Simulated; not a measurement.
# The self-interstitial Br_i (9-fold void) in SrBr2 (Pnma) at charge +1

Aim: the structure, spin and electronic states of Br_i (9-fold void) in SrBr2 (Pnma) with charge +1. The model is a cell of 72 host atoms with 1 Br put in.

Program: an electronic-structure code. Level of theory: plane-wave PAW DFT, PBEsol; relaxation and single points of a defect supercell at fixed charge in a uniform background. Results are calculated unless marked as measured.

### 1. The starting structure

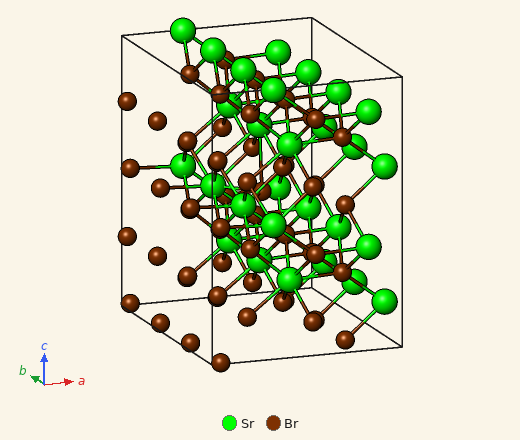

Start, viewed slightly off an axis; strontium green, bromine brown. Bonds to atoms that aren't drawn are left out. Some periodic images of atoms are drawn too.

The cell holds 73 atoms: 24 Sr and 49 Br. Cell: a = 11.228 Å, b = 14.057 Å, c = 15.403 Å, α = 90.0°, β = 90.0°, γ = 90.0°. It derives from SrBr2 (space group Pnma). Nearest the centre at fractional (0.345, 0.750, 0.435): Br73 at 0.00 Å, Br48 at 3.05 Å, Br72 at 3.05 Å, Sr26 at 3.07 Å, Sr50 at 3.07 Å, Br29 at 3.09 Å, Br53 at 3.09 Å, Br57 at 3.14 Å. The cell carries charge +1.

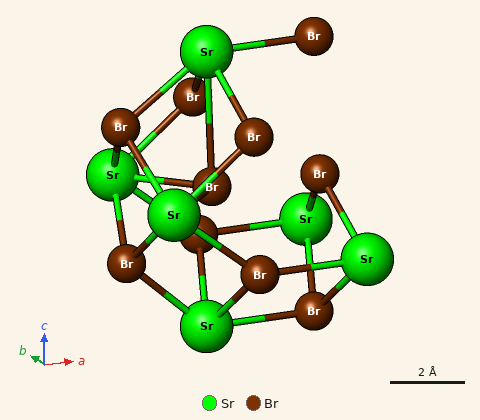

The atoms within 5 Å of the centre.

Known beforehand: the electronic dielectric constant, (3.26, 3.26, 3.29), and the static one, (6.43, 6.55, 6.35), from a response run on this crystal (DFPT, PBEsol) at that run's own cell.

The cell's shortest repeat is 11.2 Å.

### 2. Geometry, PBEsol

Each atom starts 0.05 Å or so off its site in a random direction: a symmetric start keeps its symmetry, and would miss off-centre moves and Jahn–Teller distortions. Forces are taken at one point at (¼, ¼, ¼). The cell holds 1 electron fewer than the neutral one, with a uniform background that keeps it neutral on the whole.

A first try with fixed occupations did not converge (60 cycles in all, 1.7 min). This run has a Fermi–Dirac width of 0.01 eV.

qp1.relax_smeared/input.yaml reads:

```yaml
crystal:
  lattice:
    - [11.2283681, 0.0, 0.0]
    - [0.0, 14.05668842, 0.0]
    - [0.0, 0.0, 15.40337918]
  atoms:
    - { symbol: Sr, position: [0.83182333, 0.08333333, 0.06814248] }
    - { symbol: Sr, position: [0.16817667, 0.25, 0.43185752] }
    - { symbol: Sr, position: [0.33182333, 0.08333333, 0.18185752] }
    - { symbol: Sr, position: [0.66817667, 0.25, 0.31814248] }
    - { symbol: Br, position: [0.39045606, 0.25, 0.3088114] }
    - { symbol: Br, position: [0.60954394, 0.08333333, 0.1911886] }
    - { symbol: Br, position: [0.12491414, 0.08333333, 0.3099641] }
    - { symbol: Br, position: [0.10954394, 0.08333333, 0.0588114] }
    - { symbol: Br, position: [0.62491414, 0.08333333, 0.4400359] }
    - { symbol: Br, position: [0.87508586, 0.25, 0.1900359] }
    - { symbol: Br, position: [0.89045606, 0.25, 0.4411886] }
    - { symbol: Br, position: [0.37508586, 0.25, 0.0599641] }
    - { symbol: Sr, position: [0.83182333, 0.08333333, 0.56814248] }
    - { symbol: Sr, position: [0.16817667, 0.25, 0.93185752] }
    - { symbol: Sr, position: [0.33182333, 0.08333333, 0.68185752] }
    - { symbol: Sr, position: [0.66817667, 0.25, 0.81814248] }
    - { symbol: Br, position: [0.39045606, 0.25, 0.8088114] }
    - { symbol: Br, position: [0.60954394, 0.08333333, 0.6911886] }
    - { symbol: Br, position: [0.12491414, 0.08333333, 0.8099641] }
    - { symbol: Br, position: [0.10954394, 0.08333333, 0.5588114] }
    - { symbol: Br, position: [0.62491414, 0.08333333, 0.9400359] }
    - { symbol: Br, position: [0.87508586, 0.25, 0.6900359] }
    - { symbol: Br, position: [0.89045606, 0.25, 0.9411886] }
    - { symbol: Br, position: [0.37508586, 0.25, 0.5599641] }
    - { symbol: Sr, position: [0.83182333, 0.41666667, 0.06814248] }
    - { symbol: Sr, position: [0.16817667, 0.58333333, 0.43185752] }
    - { symbol: Sr, position: [0.33182333, 0.41666667, 0.18185752] }
    - { symbol: Sr, position: [0.66817667, 0.58333333, 0.31814248] }
    - { symbol: Br, position: [0.39045606, 0.58333333, 0.3088114] }
    - { symbol: Br, position: [0.60954394, 0.41666667, 0.1911886] }
    - { symbol: Br, position: [0.12491414, 0.41666667, 0.3099641] }
    - { symbol: Br, position: [0.10954394, 0.41666667, 0.0588114] }
    - { symbol: Br, position: [0.62491414, 0.41666667, 0.4400359] }
    - { symbol: Br, position: [0.87508586, 0.58333333, 0.1900359] }
    - { symbol: Br, position: [0.89045606, 0.58333333, 0.4411886] }
    - { symbol: Br, position: [0.37508586, 0.58333333, 0.0599641] }
    - { symbol: Sr, position: [0.83182333, 0.41666667, 0.56814248] }
    - { symbol: Sr, position: [0.16817667, 0.58333333, 0.93185752] }
    - { symbol: Sr, position: [0.33182333, 0.41666667, 0.68185752] }
    - { symbol: Sr, position: [0.66817667, 0.58333333, 0.81814248] }
    - { symbol: Br, position: [0.39045606, 0.58333333, 0.8088114] }
    - { symbol: Br, position: [0.60954394, 0.41666667, 0.6911886] }
    - { symbol: Br, position: [0.12491414, 0.41666667, 0.8099641] }
    - { symbol: Br, position: [0.10954394, 0.41666667, 0.5588114] }
    - { symbol: Br, position: [0.62491414, 0.41666667, 0.9400359] }
    - { symbol: Br, position: [0.87508586, 0.58333333, 0.6900359] }
    - { symbol: Br, position: [0.89045606, 0.58333333, 0.9411886] }
    - { symbol: Br, position: [0.37508586, 0.58333333, 0.5599641] }
    - { symbol: Sr, position: [0.83182333, 0.75, 0.06814248] }
    - { symbol: Sr, position: [0.16817667, 0.91666667, 0.43185752] }
    - { symbol: Sr, position: [0.33182333, 0.75, 0.18185752] }
    - { symbol: Sr, position: [0.66817667, 0.91666667, 0.31814248] }
    - { symbol: Br, position: [0.39045606, 0.91666667, 0.3088114] }
    - { symbol: Br, position: [0.60954394, 0.75, 0.1911886] }
    - { symbol: Br, position: [0.12491414, 0.75, 0.3099641] }
    - { symbol: Br, position: [0.10954394, 0.75, 0.0588114] }
    - { symbol: Br, position: [0.62491414, 0.75, 0.4400359] }
    - { symbol: Br, position: [0.87508586, 0.91666667, 0.1900359] }
    - { symbol: Br, position: [0.89045606, 0.91666667, 0.4411886] }
    - { symbol: Br, position: [0.37508586, 0.91666667, 0.0599641] }
    - { symbol: Sr, position: [0.83182333, 0.75, 0.56814248] }
    - { symbol: Sr, position: [0.16817667, 0.91666667, 0.93185752] }
    - { symbol: Sr, position: [0.33182333, 0.75, 0.68185752] }
    - { symbol: Sr, position: [0.66817667, 0.91666667, 0.81814248] }
    - { symbol: Br, position: [0.39045606, 0.91666667, 0.8088114] }
    - { symbol: Br, position: [0.60954394, 0.75, 0.6911886] }
    - { symbol: Br, position: [0.12491414, 0.75, 0.8099641] }
    - { symbol: Br, position: [0.10954394, 0.75, 0.5588114] }
    - { symbol: Br, position: [0.62491414, 0.75, 0.9400359] }
    - { symbol: Br, position: [0.87508586, 0.91666667, 0.6900359] }
    - { symbol: Br, position: [0.89045606, 0.91666667, 0.9411886] }
    - { symbol: Br, position: [0.37508586, 0.91666667, 0.5599641] }
    - { symbol: Br, position: [0.345408, 0.75, 0.435456] }
  host:
    repeats: [1, 3, 2]
    atoms:
      - { symbol: Sr, position: [0.83182333, 0.25, 0.13628497] }
      - { symbol: Sr, position: [0.16817667, 0.75, 0.86371503] }
      # ... 10 more atoms of the perfect host
total_charge: 1
basis:
  ecutwfc: 420
  xc_grid: 2
hamiltonian:
  xc: pbesol
  pseudopotentials: { kind: paw, paw: { folder: soft_1 }, xc_functional: pbe }
kpoints:
  mp_grid: { grid: [1, 1, 1], shift: [0.25, 0.25, 0.25] }
scf:
  occupations: { method: fermi_dirac, width: 0.01 }
  max_iter: 60
output:
  forces: true
  charged_corrections:
    epsilon: [3.26, 3.26, 3.29]
    static_epsilon: [6.43, 6.55, 6.35]
    defect_position: [0.345408, 0.75, 0.435456]
relax:
  f_tol: 0.02
  max_steps: 80
  random_displacement: { amplitude: 0.05, seed: 42 }
checkpoint:
  write: "../qp1.relax_smeared.run"
  compress: false
  write_wavefunctions: true
  write_every: 100000
```

Launch:

```
$ dft run input.yaml --threads 4 --pin off --max-ram 15073MiB --backend cpu --events-out ev --progress --plain --runs-dir out
```

Numbers of over 12 decimals in the logs are rounded to 6 here.

What it wrote:

```text
[... repeated set-up lines and file paths are left out, and long positions are rounded to six places ...]
Engine: dft, x86_64-unknown-linux-gnu
Pseudopotentials: kind: paw
Pseudopotential: Sr, paw, valence charge 10, recommended cutoff 420 eV (normal), soft_1/Sr.paw
Pseudopotential: Br, paw, valence charge 7, recommended cutoff 420 eV (normal), soft_1/Br.paw
Functional definition: PBEsol
  exchange = pbesol_x
  correlation = pbesol_c
Crystal: 73 atoms, lattice volume = 2431.172 Å³
Basis set: ecut = 420 eV, 47533 PW (Γ), exchange–correlation on 160×192×216 points (8 copies of the dense FFT grid, shifted against one another)
Bands: 364, of which v1, the nominal top of the filled ones, is band 291 counted from 1 (290 counted from 0)
Symmetry: 1 space group operations
k-points: 1
Non-local potential: Sr, projectors of the file, l = 0: 3, l = 1: 2, l = 2: 2
Non-local potential: Br, projectors of the file, l = 0: 2, l = 1: 2, l = 2: 2
PAW form: soft (Blöchl's): semilocal exchange-correlation on the pseudo side does not see the compensation charge
PAW frozen core: Sr, regenerated for the run's functional, and the local potential with it (the file was generated under x = pbe(κ = 0.804, μ = 0.219515), c = pbe(β = 0.066725))
PAW frozen core: Br, regenerated for the run's functional, and the local potential with it (the file was generated under x = pbe(κ = 0.804, μ = 0.219515), c = pbe(β = 0.066725))
PAW one-centre angular grid: Sr, 110 points (default); XC on 64 Gauss nodes
PAW one-centre angular grid: Br, 110 points (default); XC on 64 Gauss nodes
Initial density: superposition of atomic densities (chi_scale 0.1, normalization cell, long waves kept (reshape's long-wave potential 0.21 eV rms))
Initial wavefunctions: pseudopotential atomic-orbital guess
Functional: x = pbesol(κ = 0.804, μ = 0.123457), c = pbesol(β = 0.046)
SCF iter   1: F=—  HF=-218095.533570 eV  |F-HF|=—  |Δ(HF+E_count)|=         —  Δρ=4.02e-2  dr2=1.11e2  ethr=3.10e-3  ⟨swp⟩=12.0  Hψ=2396  notcnv=0  defer=17
preconditioner: auto → Resta (q_TF=auto, 2.150 Å⁻¹)  ε∞=6.1  [insulator: Δε(μ)=0.398 eV  Ē_g=5.738 eV  σ=0.010 eV  W_gap=1.00  n_scr=408 (ndim 8)  ℏωp=12.9 eV  f_vac=0.012  D(μ)=0.00/eV (n_scr^D=0)  ε∞_Penn≈6.1]
SCF iter   2: F=—  HF=-218065.837551 eV  |F-HF|=—  |Δ(HF+E_count)|=    2.97e1  Δρ=1.75e-2  dr2=2.38e1  ethr=3.10e-3  ⟨swp⟩=4.0  Hψ=750  notcnv=0  defer=60
SCF iter   3: F=—  HF=-218058.075711 eV  |F-HF|=—  |Δ(HF+E_count)|=    7.76e0  Δρ=1.07e-2  dr2=6.34e0  ethr=3.10e-3  ⟨swp⟩=5.0  Hψ=727  notcnv=0  defer=66
SCF iter   4: F=—  HF=-218057.097926 eV  |F-HF|=—  |Δ(HF+E_count)|=   9.78e-1  Δρ=5.79e-3  dr2=1.05e0  ethr=1.09e-3  ⟨swp⟩=4.0  Hψ=701  notcnv=0  defer=66
SCF iter   5: F=—  HF=-218057.053137 eV  |F-HF|=—  |Δ(HF+E_count)|=   4.48e-2  Δρ=5.86e-3  dr2=1.34e0  ethr=1.81e-4  ⟨swp⟩=3.0  Hψ=698  notcnv=0  defer=66
SCF iter   6: F=—  HF=-218056.985640 eV  |F-HF|=—  |Δ(HF+E_count)|=   6.75e-2  Δρ=4.00e-3  dr2=7.75e-1  ethr=1.81e-4  ⟨swp⟩=1.0  Hψ=298  notcnv=0  defer=66
SCF iter   7: F=—  HF=-218056.968664 eV  |F-HF|=—  |Δ(HF+E_count)|=   1.70e-2  Δρ=2.03e-3  dr2=1.58e-1  ethr=1.33e-4  ⟨swp⟩=2.0  Hψ=299  notcnv=0  defer=66
SCF iter   8: F=—  HF=-218056.961718 eV  |F-HF|=—  |Δ(HF+E_count)|=   6.95e-3  Δρ=1.65e-3  dr2=1.26e-1  ethr=2.71e-5  ⟨swp⟩=5.0  Hψ=507  notcnv=0  defer=66
SCF iter   9: F=—  HF=-218056.957248 eV  |F-HF|=—  |Δ(HF+E_count)|=   4.47e-3  Δρ=1.00e-3  dr2=5.04e-2  ethr=2.16e-5  ⟨swp⟩=2.0  Hψ=299  notcnv=0  defer=66
SCF iter  10: F=—  HF=-218056.955154 eV  |F-HF|=—  |Δ(HF+E_count)|=   2.09e-3  Δρ=1.16e-3  dr2=5.34e-2  ethr=8.65e-6  ⟨swp⟩=2.0  Hψ=493  notcnv=0  defer=66
SCF iter  11: F=—  HF=-218056.953070 eV  |F-HF|=—  |Δ(HF+E_count)|=   2.08e-3  Δρ=8.23e-4  dr2=3.47e-2  ethr=8.65e-6  ⟨swp⟩=1.0  Hψ=298  notcnv=0  defer=66
SCF iter  12: F=—  HF=-218056.950433 eV  |F-HF|=—  |Δ(HF+E_count)|=   2.64e-3  Δρ=8.74e-4  dr2=3.07e-2  ethr=5.95e-6  ⟨swp⟩=6.0  Hψ=514  notcnv=0  defer=66
SCF iter  13: F=—  HF=-218056.948594 eV  |F-HF|=—  |Δ(HF+E_count)|=   1.84e-3  Δρ=5.35e-4  dr2=1.51e-2  ethr=5.28e-6  ⟨swp⟩=1.0  Hψ=298  notcnv=0  defer=66
SCF iter  14: F=—  HF=-218056.947688 eV  |F-HF|=—  |Δ(HF+E_count)|=   9.06e-4  Δρ=2.15e-4  dr2=2.93e-3  ethr=2.59e-6  ⟨swp⟩=2.0  Hψ=299  notcnv=0  defer=66
SCF iter  15: F=—  HF=-218056.947778 eV  |F-HF|=—  |Δ(HF+E_count)|=   9.00e-5  Δρ=1.89e-4  dr2=2.53e-3  ethr=5.03e-7  ⟨swp⟩=5.0  Hψ=434  notcnv=0  defer=66
SCF iter  16: F=—  HF=-218056.947608 eV  |F-HF|=—  |Δ(HF+E_count)|=   1.70e-4  Δρ=1.29e-4  dr2=1.29e-3  ethr=4.34e-7  ⟨swp⟩=1.0  Hψ=298  notcnv=0  defer=66
SCF iter  17: F=—  HF=-218056.947559 eV  |F-HF|=—  |Δ(HF+E_count)|=   4.89e-5  Δρ=1.14e-4  dr2=1.03e-3  ethr=2.21e-7  ⟨swp⟩=1.0  Hψ=298  notcnv=0  defer=66
SCF iter  18: F=—  HF=-218056.947524 eV  |F-HF|=—  |Δ(HF+E_count)|=   3.56e-5  Δρ=1.12e-4  dr2=9.07e-4  ethr=1.77e-7  ⟨swp⟩=1.0  Hψ=298  notcnv=0  defer=66
SCF iter  19: F=—  HF=-218056.947498 eV  |F-HF|=—  |Δ(HF+E_count)|=   2.61e-5  Δρ=9.08e-5  dr2=7.28e-4  ethr=1.56e-7  ⟨swp⟩=1.0  Hψ=298  notcnv=0  defer=66
SCF iter  20: F=—  HF=-218056.947475 eV  |F-HF|=—  |Δ(HF+E_count)|=   2.29e-5  Δρ=7.26e-5  dr2=5.68e-4  ethr=1.25e-7  ⟨swp⟩=1.0  Hψ=298  notcnv=0  defer=66
[...]
relax step   8: F+E_penalty+E_count = -218057.85629948 eV  Δ(F+E_penalty+E_count) = -2.039e-2 eV  max|allowed force component| = 6.023e-2 eV/Å  Δτ_max = 0.0967 Å  (8 SCF iters, accepted)
relax step   9: F+E_penalty+E_count = -218057.87667233 eV  Δ(F+E_penalty+E_count) = -2.037e-2 eV  max|allowed force component| = 1.119e-1 eV/Å  Δτ_max = 0.1000 Å  (8 SCF iters, accepted)
relax step  10: F+E_penalty+E_count = -218057.90040437 eV  Δ(F+E_penalty+E_count) = -2.373e-2 eV  max|allowed force component| = 1.653e-1 eV/Å  Δτ_max = 0.1459 Å  (7 SCF iters, dr2 threshold 5.61e-6 eV, accepted)
relax step  11: F+E_penalty+E_count = -218057.95009943 eV  Δ(F+E_penalty+E_count) = -4.970e-2 eV  max|allowed force component| = 1.717e-1 eV/Å  Δτ_max = 0.1941 Å  (6 SCF iters, dr2 threshold 2.73e-5 eV, accepted)
relax step  12: F+E_penalty+E_count = -218057.98305192 eV  Δ(F+E_penalty+E_count) = -3.295e-2 eV  max|allowed force component| = 4.692e-1 eV/Å  Δτ_max = 0.1949 Å  (6 SCF iters, dr2 threshold 2.95e-5 eV, accepted)
relax step  13: F+E_penalty+E_count = -218058.02832107 eV  Δ(F+E_penalty+E_count) = -4.527e-2 eV  max|allowed force component| = 3.941e-1 eV/Å  Δτ_max = 0.1360 Å  (5 SCF iters, dr2 threshold 1.00e-4 eV, accepted)
relax step  14: F+E_penalty+E_count = -218058.12118199 eV  Δ(F+E_penalty+E_count) = -9.286e-2 eV  max|allowed force component| = 1.888e-1 eV/Å  Δτ_max = 0.2000 Å  (6 SCF iters, dr2 threshold 1.00e-4 eV, accepted)
relax step  15: F+E_penalty+E_count = -218058.13974281 eV  Δ(F+E_penalty+E_count) = -1.856e-2 eV  max|allowed force component| = 1.102e-1 eV/Å  Δτ_max = 0.1373 Å  (6 SCF iters, dr2 threshold 8.18e-6 eV, accepted)
relax step  16: F+E_penalty+E_count = -218058.15133869 eV  Δ(F+E_penalty+E_count) = -1.160e-2 eV  max|allowed force component| = 3.595e-2 eV/Å  Δτ_max = 0.0416 Å  (5 SCF iters, dr2 threshold 2.79e-6 eV, accepted)
[...]
relax step  17: F+E_penalty+E_count = -218058.15220382 eV  Δ(F+E_penalty+E_count) = -8.651e-4 eV  max|allowed force component| = 1.423e-2 eV/Å  Δτ_max = 0.0119 Å  (6 SCF iters, accepted)
NSCF: frozen V_eff on 1 k-points
the band table was solved once a step of the walk had ended and its energy, with any forces and stress, was formed, with the checks that follow a solve (1723 applications of the Hamiltonian). They found nothing against the state; [...]
SCF converged after 6 iterations
Free energy (F): -218058.152204 eV
Harris-Foulkes:  -218058.152204 eV  (|F-HF|=1.96e-8)
Internal energy: -218058.152204 eV  (E = F + TS)
E sigma→0 (E₀):  -218058.152204 eV
Fermi energy:    3.710489 eV
--- Per-component energies (eV) ---
  E_band       = -3686.931824
  E_kinetic    = 12059.860745
  E_local      = -28706.416790  (includes V_loc(G=0)·N_el)
  E_nonlocal   = 8165.941666
  E_hartree    = 7596.616000
  E_xc         = -13741.187490
  E_vxc        = -9097.978903  (∫ρ·V_xc dr)
  E_paw        = -174541.887395  (= ΣΔE_a)
  E_vpaw       = -1301.570212  (= ΣTr[D̂ρ^β])
  E_aug_tail   = -0.000404  (compensation charges beyond the density's cutoff)
  E_ewald      = -28898.824161
  E_core_change = 7.745625  (= ΣΔE_core)
  E_smearing   = -0.000000  (= −TS)
  E_closure    = 0.000000  (closes the sum)
  E_deformation_potential = 10.900556  (in the stress; not in F)
  Σ components = -218058.152204   (vs F -218058.152204, Δ=0.00e0)
--- Forces (eV/Å), atoms counted from 1 ---
  atom   1  Sr    -0.00056388    -0.00202315    -0.00027131
  atom   2  Sr     0.00074665     0.00050412    -0.00149559
  [... 23 atoms left out ...]
  atom  26  Sr     0.00960887     0.00254494    -0.00179187
  [... 2 atoms left out ...]
  atom  29  Br     0.00259346     0.00971056     0.01180338
  [... 18 atoms left out ...]
  atom  48  Br    -0.00085228    -0.00105906     0.00411349
  [... 1 atom left out ...]
  atom  50  Sr     0.00574133    -0.00067892    -0.00736311
  [... 2 atoms left out ...]
  atom  53  Br     0.00112865     0.00245041     0.00691879
  [... 1 atom left out ...]
  atom  55  Br    -0.00845918    -0.00638097     0.00316862
  [... 1 atom left out ...]
  atom  57  Br     0.01422629    -0.00104909     0.00631137
  [... 10 atoms left out ...]
  atom  68  Br     0.00286116    -0.00387928    -0.00306570
  [... 3 atoms left out ...]
  atom  72  Br     0.00167444    -0.00345958     0.00014048
  atom  73  Br    -0.00339539     0.00244839    -0.01338569
  max |Σ_I F_I| component: 3.30e-5 eV/Å
--- Charged-cell corrections in eV (Makov–Payne, q = +1.000 e, ε = [6.430, 6.550, 6.350]) ---
  F (periodic)     = -218058.152204  (uncorrected; the corrections below are reported, never added to it)
  E_corr1          = +0.229233  (monopole, q²α_M/2ε̄L, of the cell on which ε is isotropic)
  F Makov-Payne    = -218057.922971  (F + E_corr1; no measured alignment; for a localised charge, not one spread in a band: unchecked)
  no potential alignment in this run, which stands beside a crystal: run the host's input off dft write-host-input, and read the two finished runs by dft place-levels (neither reads a slab, a wire or a sheet, whose cell leaves a vacuum)
--- Band table (eV) ---
  k-point 0: bands = ["-30.4935", "-30.4505", "-30.4470", "-30.3821", [... 356 left out ...] "9.6318", "9.6511", "9.6666", "9.6874"]
--- Relaxed structure (17 steps of the walk, 16 accepted, 0 SCFs on fresh bases) ---
  F+E_penalty+E_count = -218058.15220382 eV   max|allowed force component| = 1.423e-2 eV/Å
  atoms:
    - { symbol: Sr, position: [0.833135, 0.085071, 0.068371] }
    - { symbol: Sr, position: [0.165189, 0.250194, 0.429365] }
    [... 23 atoms left out ...]
    - { symbol: Sr, position: [0.171874, 0.571092, 0.437388] }
    [... 2 atoms left out ...]
    - { symbol: Br, position: [0.391965, 0.556147, 0.299082] }
    [... 18 atoms left out ...]
    - { symbol: Br, position: [0.376189, 0.577383, 0.565394] }
    [... 1 atom left out ...]
    - { symbol: Sr, position: [0.172460, 0.929468, 0.437709] }
    [... 2 atoms left out ...]
    - { symbol: Br, position: [0.392208, 0.943975, 0.299011] }
    [... 1 atom left out ...]
    - { symbol: Br, position: [0.144442, 0.750597, 0.318103] }
    [... 1 atom left out ...]
    - { symbol: Br, position: [0.565880, 0.750108, 0.443282] }
    [... 10 atoms left out ...]
    - { symbol: Br, position: [0.118599, 0.750528, 0.558354] }
    [... 3 atoms left out ...]
    - { symbol: Br, position: [0.376677, 0.923304, 0.565526] }
    - { symbol: Br, position: [0.353198, 0.750165, 0.398151] }
```

The job ended after 9.2 min (4 threads of Intel Xeon Platinum 8259CL at 2.50GHz (Skylake/Cascade Lake), shared host; peak memory 4.5 GiB).

(Continued in part 2 of 2.)

[Logs are printed without paths, hosts, clocks, repeated set-up lines and the standing remarks that a program may print on its own settings, such as how far it seeks lower states.]

[Hosts, paths, dates, database ids (printed as entryN), source tags and the programs' standing remarks are cut or masked in the printed files.]

[A defect's name tells the site on which it was built; relaxed atoms can leave that site.]

[For some hosts the program warned that the k-mesh of the response run may be too coarse for force constants and the static dielectric constant; such warnings are not shown here.]
